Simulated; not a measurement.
# AlP (singlet): the correlation ladder at distance Al1–P2 = 1.681 Å, cc-pVDZ, part 2 of 2

Gaussian basis; cc-pVDZ, core rule «outside noble gas», up to 10 orbitals frozen. The steps go on from the part before.

### 7 CCSDT(Q) on RHF

Input file in.yaml:

```yaml
crystal:
  periodic: [false, false, false]
  atoms:
    - {symbol: Al, position_ang: [0.000000, 0.000000, 0.000000]}
    - {symbol: P, position_ang: [0.000000, 0.000000, 1.681000]}
basis:
  gaussian: {orbitals: cc-pVDZ}
magnetization: {spin_polarized: false}
correlation: {method: ccsdt_q, electrons: outside_noble_gas}
```

Command:

```console
$ dft run in.yaml --threads 1 --pin off --events-out ev --progress --plain --max-ram 2393MiB
```

Log, cut to the lines that bear on the results:

```text
Functional definition: HF
  name "HF"
  cite "Fock, Z. Phys. 61, 126 (1930) doi:10.1007/BF01340294"
  parent pbe
[...]
660 factors; integrals over basis functions are off by at most 1.0e-7 eV
[...]
mean field -15848.58454552 eV, -582.4247394913 hartree, gradient 3.8e-6 eV, S^2 0.000000; 1 other end points of the search recorded, 0 dependent functions left out; unrestricted orbitals would lower it
determinant -15848.58454552 eV, -582.4247394913 hartree, with singles and doubles -15853.78759076 eV, -582.6159478773 hartree
determinant -15845.49890813 eV, -582.3113444088 hartree, with singles and doubles -15850.05121351 eV, -582.4786385460 hartree
10 core orbitals not correlated: weight in the atoms' cores, before any rotation towards them, 1.000 or more for the frozen orbitals, at most 0.000 for the correlated occupied ones
reference -15848.58454552 eV, -582.4247394913 hartree; 4, 4 occupied and 22, 22 virtual orbitals, 660 factors
second order -4.78635081 eV of doubles, -0.00000000 eV of singles
cycle   1  -4.88697227 eV  change   -1.0e-1 eV  update   1.3e-1
[...]
cycle  16  -5.57180627 eV  change   -8.1e-8 eV  update   6.3e-7
perturbative correction -0.03926483 eV, -0.0014429559 hartree
Total energy: -15854.19561662 eV, -582.6309425509 hartree
```

Wall time 1.7 s (1 thread of Arm Neoverse V1, shared host).

From the report: correlation -5.6111 eV; T1 0.027; largest double amplitude 0.22.

### 8 CCSDT(Q) on UHF

in.yaml, as its differences from that of step 7:

```diff
@@ -7,3 +7,3 @@
   gaussian: {orbitals: cc-pVDZ}
-magnetization: {spin_polarized: false}
+magnetization: {spin_polarized: true, initial_magnetization: 0}
 correlation: {method: ccsdt_q, electrons: outside_noble_gas}
```

Launched as before.

Log, cut to the lines that bear on the results:

```text
Functional definition: HF
  name "HF"
  cite "Fock, Z. Phys. 61, 126 (1930) doi:10.1007/BF01340294"
  parent pbe
[...]
660 factors; integrals over basis functions are off by at most 1.0e-7 eV
[...]
mean field -15849.06287210 eV, -582.4423176690 hartree, gradient 5.5e-6 eV, S^2 0.828836; 22 other end points of the search recorded, 0 dependent functions left out
determinant -15849.06287210 eV, -582.4423176690 hartree, with singles and doubles -15853.56524396 eV, -582.6077767830 hartree
determinant -15849.05967739 eV, -582.4422002654 hartree, with singles and doubles -15853.70334421 eV, -582.6128518736 hartree
determinant -15849.05587314 eV, -582.4420604620 hartree, with singles and doubles -15853.68246628 eV, -582.6120846237 hartree
determinant -15848.98980784 eV, -582.4396326070 hartree, with singles and doubles -15852.98786369 eV, -582.5865584496 hartree
[...]
determinant -15849.05967739 eV, -582.4422002654 hartree, with singles and doubles -15853.74178356 eV, -582.6142644939 hartree
determinant -15849.05587314 eV, -582.4420604620 hartree, with singles and doubles -15853.74920845 eV, -582.6145373535 hartree
determinant -15848.58454552 eV, -582.4247394913 hartree, with singles and doubles -15853.78748627 eV, -582.6159440375 hartree
[...]
10 core orbitals not correlated: weight in the atoms' cores, before any rotation towards them, 1.000 or more for the frozen orbitals, at most 0.000 for the correlated occupied ones
reference -15848.58454552 eV, -582.4247394913 hartree; 4, 4 occupied and 22, 22 virtual orbitals, 660 factors
second order -4.78635072 eV of doubles, -0.00000000 eV of singles
cycle   1  -4.88697214 eV  change   -1.0e-1 eV  update   1.3e-1
[...]
cycle  16  -5.57180663 eV  change    6.1e-7 eV  update   5.0e-7
perturbative correction -0.03926486 eV, -0.0014429570 hartree
Total energy: -15854.19561701 eV, -582.6309425652 hartree
```

It took 13 s on 1 thread of Arm Neoverse V1, shared host.

From the report: ⟨S²⟩ of the determinant 0.000 (pure singlet: 0.00); correlation -5.6111 eV; T1 0.027; largest double amplitude 0.22.

### 9 CCSDTQ on RHF

Input file in.yaml:

```yaml
crystal:
  periodic: [false, false, false]
  atoms:
    - {symbol: Al, position_ang: [0.000000, 0.000000, 0.000000]}
    - {symbol: P, position_ang: [0.000000, 0.000000, 1.681000]}
basis:
  gaussian: {orbitals: cc-pVDZ}
magnetization: {spin_polarized: false}
correlation: {method: ccsdtq, electrons: outside_noble_gas}
```

Same command.

Log, cut to the lines that bear on the results:

```text
Functional definition: HF
  name "HF"
  cite "Fock, Z. Phys. 61, 126 (1930) doi:10.1007/BF01340294"
  parent pbe
[...]
660 factors; integrals over basis functions are off by at most 1.0e-7 eV
[...]
mean field -15848.58454552 eV, -582.4247394913 hartree, gradient 3.8e-6 eV, S^2 0.000000; 1 other end points of the search recorded, 0 dependent functions left out; unrestricted orbitals would lower it
determinant -15848.58454552 eV, -582.4247394913 hartree, with singles and doubles -15853.78759076 eV, -582.6159478773 hartree
determinant -15845.49890813 eV, -582.3113444088 hartree, with singles and doubles -15850.05121351 eV, -582.4786385460 hartree
10 core orbitals not correlated: weight in the atoms' cores, before any rotation towards them, 1.000 or more for the frozen orbitals, at most 0.000 for the correlated occupied ones
reference -15848.58454552 eV, -582.4247394913 hartree; 4, 4 occupied and 22, 22 virtual orbitals, 660 factors
second order -4.78635081 eV of doubles, -0.00000000 eV of singles
cycle   1  -4.88697227 eV  change   -1.0e-1 eV  update   1.3e-1
[...]
cycle  20  -5.60540427 eV  change   -1.1e-7 eV  update   2.3e-7
Total energy: -15854.18994979 eV, -582.6307342988 hartree
```

Wall time 27 s (1 thread of Arm Neoverse V1, shared host); peak memory 0.26 GiB.

From the report: correlation -5.6054 eV; T1 0.027; largest double amplitude 0.22.

### 10 CASSCF and MRCISD+Q, 2 electrons in 2 orbitals

in.yaml, as its differences from that of step 9:

```diff
@@ -7,3 +7,2 @@
   gaussian: {orbitals: cc-pVDZ}
-magnetization: {spin_polarized: false}
-correlation: {method: ccsdtq, electrons: outside_noble_gas}
+correlation: {method: fic_mrcisd_q, electrons: outside_noble_gas, active_space: {window: {electrons: 2, orbitals: 2}}}
```

Launched as before.

Log, cut to the lines that bear on the results:

```text
Functional definition: HF
  name "HF"
  cite "Fock, Z. Phys. 61, 126 (1930) doi:10.1007/BF01340294"
  parent pbe
[...]
374 factors; integrals over basis functions are off by at most 1.0e-3 eV
[...]
mean field -15848.58444967 eV, -582.4247359691 hartree, gradient 3.3e-6 eV, S^2 0.000000; 0 other end points of the search recorded, 0 dependent functions left out; unrestricted orbitals would lower it
reference -15848.58444967 eV, -582.4247359691 hartree; 14, 14 occupied and 22, 22 virtual orbitals, 374 factors
state -15849.51604718 eV, -582.4589715460 hartree
contracted CI cycle   1: correlation 0.00000000 eV, 0.0000000000 hartree, residual 1.34e1 eV
contracted CI cycle   2: correlation -3.87721138 eV, -0.1424848902 hartree, residual 2.52e0 eV
contracted CI cycle   3: correlation -4.04850535 eV, -0.1487798275 hartree, residual 7.91e-1 eV
contracted CI cycle   4: correlation -4.06668850 eV, -0.1494480460 hartree, residual 2.60e-1 eV
contracted CI cycle   5: correlation -4.06871492 eV, -0.1495225153 hartree, residual 9.66e-2 eV
contracted CI cycle   6: correlation -4.06903539 eV, -0.1495342926 hartree, residual 4.54e-2 eV
contracted CI cycle   7: correlation -4.06911664 eV, -0.1495372783 hartree, residual 2.54e-2 eV
contracted CI cycle   8: correlation -4.06913889 eV, -0.1495380959 hartree, residual 9.57e-3 eV
contracted CI cycle   9: correlation -4.06914134 eV, -0.1495381862 hartree, residual 2.59e-3 eV
contracted CI cycle  10: correlation -4.06914151 eV, -0.1495381923 hartree, residual 7.12e-4 eV
contracted CI cycle  11: correlation -4.06914152 eV, -0.1495381928 hartree, residual 2.10e-4 eV
state -15849.51604718 eV, -582.4589715460 hartree; corrected -15854.05542368 eV, -582.6257905555 hartree
Total energy: -15854.05542368 eV, -582.6257905555 hartree
```

It took 0.84 s on 1 thread of Arm Neoverse V1, shared host.

From the report: 4 determinants; active occupations 1.79, 0.21.

### 11 CASSCF and NEVPT2, 2 electrons in 2 orbitals

Input file in.yaml:

```yaml
crystal:
  periodic: [false, false, false]
  atoms:
    - {symbol: Al, position_ang: [0.000000, 0.000000, 0.000000]}
    - {symbol: P, position_ang: [0.000000, 0.000000, 1.681000]}
basis:
  gaussian: {orbitals: cc-pVDZ}
correlation: {method: sc_nevpt2, electrons: outside_noble_gas, active_space: {window: {electrons: 2, orbitals: 2}}}
```

Same command.

Log:

```text
Functional definition: HF
  name "HF"
  cite "Fock, Z. Phys. 61, 126 (1930) doi:10.1007/BF01340294"
  parent pbe
  exchange = exact_x
  correlation = 0
374 factors; integrals over basis functions are off by at most 1.0e-3 eV
mean field evaluation 1: about -15847.1344 eV, gradient 1.7e1 eV
mean field evaluation 2: about -15847.1415 eV, gradient 1.7e1 eV
mean field evaluation 4: about -15848.5780 eV, gradient 6.8e-1 eV
mean field evaluation 8: about -15848.5844 eV, gradient 2.6e-3 eV
mean field -15848.58444967 eV, -582.4247359691 hartree, gradient 3.3e-6 eV, S^2 0.000000; 0 other end points of the search recorded, 0 dependent functions left out; unrestricted orbitals would lower it
reference -15848.58444967 eV, -582.4247359691 hartree; 14, 14 occupied and 22, 22 virtual orbitals, 374 factors
state -15849.51604718 eV, -582.4589715460 hartree
state -15849.51604718 eV, -582.4589715460 hartree; corrected -15853.33948395 eV, -582.5994802557 hartree
Total energy: -15853.33948395 eV, -582.5994802557 hartree
```

Run time: 0.69 s. Hardware: 1 thread of Arm Neoverse V1, shared host.

From the report: 4 determinants; active occupations 1.79, 0.21.

### 12 Misses and costs

The yardstick is RCCSDTQ, where the cluster series has nearly closed. Rows without a time come out of other runs: HF, MP2 and CCSD of CCSD(T), CCSDT of CCSDT(Q), CASSCF and MRCISD of the multireference runs. The times of RCCSD(T) include forces.

Differences are taken before rounding.

```tsv
method	energy from the lowest RHF (kcal/mol)	from RCCSDTQ (kcal/mol)	time
RHF	0.00	+129.27	
UHF	-11.03	+118.24	1.6 s
RMP2	-110.38	+18.89	
CISD	-110.21	+19.05	0.79 s
RCCSD	-119.98	+9.28	
RCCSD(T)	-127.97	+1.30	0.84 s
BCCD(T)	-127.86	+1.41	0.63 s
RCCSDT	-128.49	+0.77	
RCCSDT(Q)	-129.40	-0.13	1.7 s
RCCSDTQ	-129.27	0	27 s
CASSCF pair	-21.48	+107.78	
NEVPT2 pair	-109.65	+19.61	0.69 s
MRCISD pair	-115.32	+13.95	
MRCISD+Q pair	-126.16	+3.10	0.84 s
```

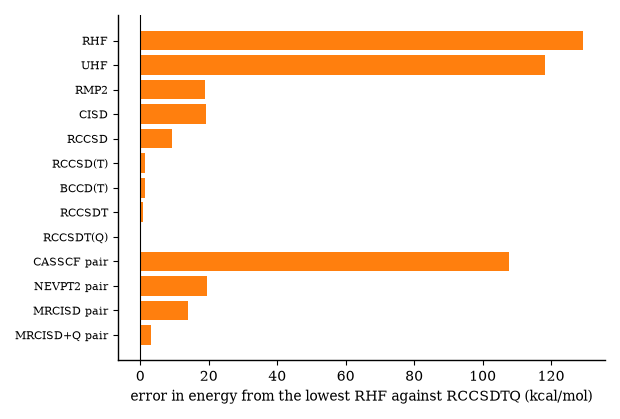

Deviations from RCCSDTQ, method by method.

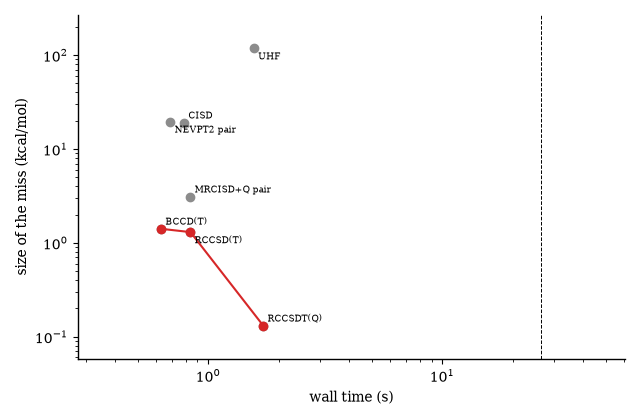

Accuracy for the time spent; red marks the levels that beat every quicker one drawn (of those quicker than the yardstick), and the dashed line is the time of RCCSDTQ. Times are from a shared host.

Not comparable, so not listed: CCSD(T) on UHF; CCSDT(Q) on UHF (they don't share determinant, frozen orbitals or solution with the rows shown, or repeat one).

### 13 Summary of results

This closing draws on all 2 parts.

| quantity | value |
| --- | --- |
| RCCSDTQ from the RHF energy | -5.6055 eV |
| RMP2 from RCCSDTQ | +18.89 kcal/mol |
| RCCSD from RCCSDTQ | +9.28 kcal/mol |
| RCCSD(T) from RCCSDTQ | +1.30 kcal/mol |
| RCCSDT(Q) from RCCSDTQ | -0.13 kcal/mol |
| NEVPT2 pair from RCCSDTQ | +19.61 kcal/mol |
| MRCISD+Q pair from RCCSDTQ | +3.10 kcal/mol |
| levels within 1 kcal/mol (43 meV) | RCCSDT, RCCSDT(Q) |
| T1 diagnostic | 0.027 |

**Reading.** RCCSD(T) lands +1.30 kcal/mol from the yardstick (1.0 % of the correlation energy). Of the multireference levels listed MRCISD+Q pair comes nearest in total energy (+3.10 kcal/mol), which doesn't show that its space is the better one. These misses are within one basis, not against nature.

For cost: RCCSDT(Q) gets within 0.13 kcal/mol in 1.7 s, where RCCSDTQ took 27 s; the quickest level in the cost chart, BCCD(T), takes 0.63 s and misses by 1.41 kcal/mol.
